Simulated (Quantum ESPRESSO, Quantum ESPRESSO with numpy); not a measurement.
# What limits the mobility in BP, part 2 of 2

Wanted: Fröhlich constants, polaron energies and a first estimate of mobilities in BP.

Quantum ESPRESSO 7.5; DFT LDA, scalar-relativistic, plane waves, GBRV ultrasoft pseudopotentials.

So far, mean eps_0 (ions relaxed, fixed cell): step 6 (modes, infrared intensities and the static constant) 9.41.

**8. Models fed with these numbers**

The masses and dielectric data now enter closed formulas: Feynman's polaron for polar coupling, and, with the potentials and the stiffness, relaxation times for acoustic, polar and impurity scattering.

This step: DFT LDA, scalar-relativistic, plane waves, GBRV ultrasoft pseudopotentials (Quantum ESPRESSO with numpy post-processing).

Numbers from this step:

* electron hydrogenic level: 47.4 meV, effective-mass donor or acceptor, conductivity mass and static constant
* electron bohr radius: 16.2 Å
* hole hydrogenic level: 52.6 meV, effective-mass donor or acceptor, conductivity mass and static constant
* hole bohr radius: 14.5 Å
* Fröhlich estimate of the gap shift: -2 meV, zero-point, weak-coupling estimate
* Wannier exciton binding: 25.6, 24.9 meV, with eps_inf and with eps_static

Parabolic valleys; elastic rates added, polar scattering with in-scattering (Rode's ladder). Electrons at 300 K, model:

```
n = N_ionised (cm^-3)  mobility (cm²/Vs)  |S| (uV/K)  conductivity (S/cm)  power factor (uW/cm K²)
              1.00e15               3420        1083                0.547                    0.641
              1.00e16               2790         901                 4.48                     3.63
              1.00e17               1650         735                 26.4                     14.3
              1.00e18                666         571                  107                     34.8
              1.00e19                302         370                  484                     66.3
              1.00e20                232         154                 3720                       88
```

Parabolic valleys; elastic rates added, polar scattering with in-scattering (Rode's ladder). Holes at 300 K, model:

```
n = N_ionised (cm^-3)  mobility (cm²/Vs)  |S| (uV/K)  conductivity (S/cm)  power factor (uW/cm K²)
              1.00e15               3240        1047                0.519                    0.569
              1.00e16               2650         866                 4.25                     3.18
              1.00e17               1560         699                   25                     12.2
              1.00e18                618         537                   99                     28.5
              1.00e19                257         342                  412                     48.2
              1.00e20                152         139                 2440                     47.2
```

Isotropic Froehlich model, one effective LO mode; binding, v, w, mass and radius near 0 K, while the mobility takes v and w at 300 K. Polarons, by row:

```
 carrier  Froehlich alpha  alpha hw (meV)  Feynman binding energy (meV)     v     w  model mass v²/w² (band masses)  radius (Å)  Hellwarth mobility at 300 K (cm²/Vs)
electron          0.00982           0.975                         0.979  2.95  2.95                               1         257                                 29200
    hole           0.0108            1.07                          1.08  2.95  2.95                               1         222                                 23900
```

300 K, model. Mobility against carriers; values in cm²/Vs:

```
carriers (cm^-3)  electron, mobility  hole, mobility
          1.0e15                3420            3240
          1.0e16                2790            2650
          1.0e17                1650            1560
          1.0e18                 666             618
          1.0e19                 302             257
          1.0e20                 232             152
```

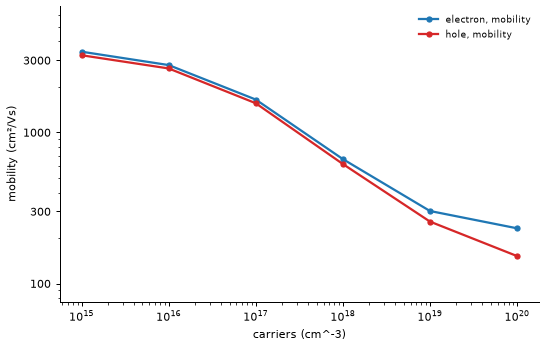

Mobility, plotted against carriers.

Models at n = N_ionised = 1e16 cm^-3; no intervalley or optical deformation scattering. Electron mobility against temperature; values in cm²/Vs:

```
temperature (K)  Hellwarth polaron  acoustic  polar optical  impurity  total
            100              2.4e7     20100          2.2e8     11200   5500
            150              7.5e5     11000          4.9e6     17900   4990
            200              1.4e5      7120          7.2e5     25100   4160
            300              29200      3870          97800     41200   2790
            400              13800      2520          33300     58800   1950
            500               8890      1800          16900     77900   1440
            700               5400      1090           7560     1.2e5    893
```

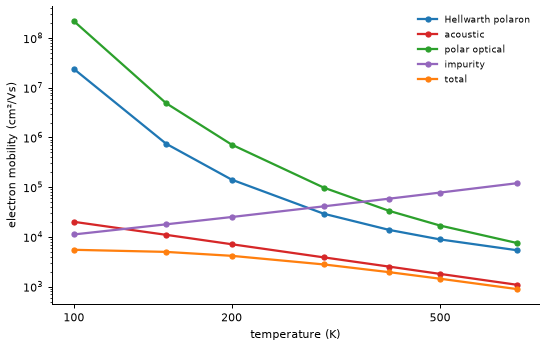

Electron mobility against temperature.

Models at n = N_ionised = 1e16 cm^-3; no intervalley or optical deformation scattering. Hole mobility against temperature; values in cm²/Vs:

```
temperature (K)  Hellwarth polaron  acoustic  polar optical  impurity  total
            100              2.0e7     19200          1.8e8     10800   5250
            150              6.1e5     10500          4.0e6     17200   4770
            200              1.2e5      6800          5.9e5     24300   3980
            300              23900      3700          79900     39800   2650
            400              11300      2400          27200     57000   1840
            500               7260      1720          13800     75600   1350
            700               4410      1040           6180     1.2e5    835
```

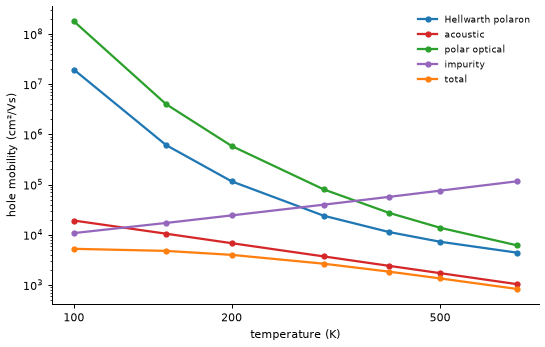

Hole mobility against temperature.

Formulas: α = (e²/4πε₀ħ)(1/ε∞ − 1/ε₀)√(m/2ħω) with the density-of-states mass of one valley; Feynman's variational v and w at temperature (Ōsaka), with Hellwarth's mobility on the conductivity mass; acoustic rate ∝ D² kT g(E)/C; Brooks–Herring impurities; elastic rates added at each energy, and the polar term solved with its in-scattering on Rode's ladder of energies E ± ħω; hydrogenic level 13.6 eV · m/ε₀² on the conductivity mass.

The models took:

| Property | Result |
| --- | --- |
| masses from | DFT LDA, scalar-relativistic, plane waves, GBRV ultrasoft pseudopotentials  |
| coupling from | DFT LDA, scalar-relativistic, plane waves, GBRV ultrasoft pseudopotentials  |
| ε∞ | 9.292  |
| ε static | 9.409  |
| LO energy | 99.33 meV, effective (Hellwarth-Biaggio B) |
| longitudinal modulus | 373.7 GPa |
| potential reference | electrostatic potential at the nuclei  |
| electron DOS mass | 0.395 m_e, one valley and band |
| electron conductivity mass | 0.308 m_e |
| electron valleys or bands | 6  |
| electron deformation potential | 8.78 eV (0.5 at least) |
| hole DOS mass | 0.48 m_e, one valley and band |
| hole conductivity mass | 0.342 m_e |
| hole valleys or bands | 3  |
| hole deformation potential | 7.36 eV (0.5 at least) |

**9. Summary of results**

```yaml
electron_polaron: α = 0.00982, binding 0.979 meV, Hellwarth mobility (polar modes) 29200 cm²/Vs at 300 K
hole_polaron: α = 0.0108, binding 1.08 meV, Hellwarth mobility (polar modes) 23900 cm²/Vs at 300 K
electron_mobility_model_300_k_1e17_cm_minus3: 1650 cm²/Vs
hole_mobility_model_300_k_1e17_cm_minus3: 1560 cm²/Vs
electron_hydrogenic_level: 47.4 meV, effective-mass donor or acceptor, conductivity mass and static constant
electron_bohr_radius: 16.2 Å
hole_hydrogenic_level: 52.6 meV, effective-mass donor or acceptor, conductivity mass and static constant
hole_bohr_radius: 14.5 Å
froehlich_estimate_of_the_gap_shift: -2 meV, zero-point, weak-coupling estimate
wannier_exciton_binding: 25.6, 24.9 meV, with eps_inf and with eps_static
```

What this shows: Both carriers couple weakly to the polar modes (α under 1), and a band picture holds. Two models stand side by side: the polaron model dresses the carrier and counts polar modes alone, while the relaxation-time model keeps the bare mass and adds acoustic and impurity scattering, so their mobilities need not agree. Hellwarth's formula also reads low where kT is well under the phonon energy, by about 3kT/2ħω. For electrons at 300 K and 1e16 cm⁻³ the acoustic scattering limits the model's mobility. For holes at 300 K and 1e16 cm⁻³ the acoustic scattering limits the model's mobility. These are closed-form models on parabolic, isotropic bands, good for trends. They leave out intervalley, optical deformation and piezoelectric scattering, so where polar coupling is weak the mobilities can be several times too high, for holes up to ten times. Semilocal functionals usually give gaps that are too small, and light masses that are too light along with them. Without spin–orbit coupling the valence top is threefold; the coupling would split off one band and change the heavy-hole masses.

Measured cost of this study's runs, whether or not they are used above (LDA, BP, 2 atoms, cutoff 40 Ry), on shared hosts:

| program | run | k-mesh | hardware | runs | wall time |
| --- | --- | --- | --- | --- | --- |
| Quantum ESPRESSO's pw.x | SCF | 10×10×10 | 4 MPI ranks of Intel Xeon Platinum 8375C at 2.90GHz (Ice Lake) | 1 | 2.4 s |
| Quantum ESPRESSO's pw.x | bands at fixed density | – | 4 MPI ranks of Intel Xeon Platinum 8375C at 2.90GHz (Ice Lake) | 1 | 4.4 s |
| Quantum ESPRESSO's ph.x | phonons by linear response | 10×10×10 | 4 MPI ranks of Intel Xeon Platinum 8375C at 2.90GHz (Ice Lake) | 1 | 11 s |
| Quantum ESPRESSO's dynmat.x | zone-centre modes, IR and Raman | 10×10×10 | 1 thread of Intel Xeon Platinum 8375C at 2.90GHz (Ice Lake) | 2 | 0.56 s each |

Each time is that of one step. Some steps read the files of earlier runs, which need not all be listed here.

[Launcher and loader lines and one remark on files are left out of these logs.]

[Logs are printed without paths, hosts, clocks, repeated set-up lines and the standing remarks that a program may print on its own settings, such as how far it seeks lower states.]

[Hosts, paths, dates, database ids (printed as entryN), source tags and the programs' standing remarks are cut or masked in the printed files.]
